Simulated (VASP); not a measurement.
# Electron bands of CuPt

CuPt in the trigonal space group R3̄m, a = 2.688 Å and c = 12.561 Å. These bands were computed with LDA in VASP (16 × 16 × 16 k-points). Zero is the Fermi level.

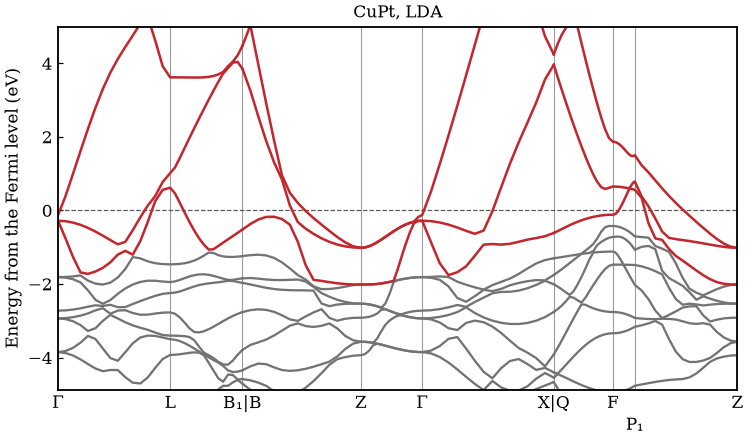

There is no gap: three bands pass through the Fermi level on the path. The lowest of them runs from −2.01 eV at Z to 0.62 eV at L. Another, higher up, runs from −1.02 eV at Z to 4.04 eV between B₁ and L (about 7 % of the way from B₁). No spin–orbit coupling is included, which for Pt changes the bands noticeably. Whether CuPt takes this structure at room conditions isn't tested here.

The run (VASP, SCF and bands, LDA, CuPt, 2 atoms, k-mesh 16×16×16, cutoff 400 eV) took 1.9 min on 2 MPI ranks of Intel Xeon Platinum 8488C (Sapphire Rapids), shared host.
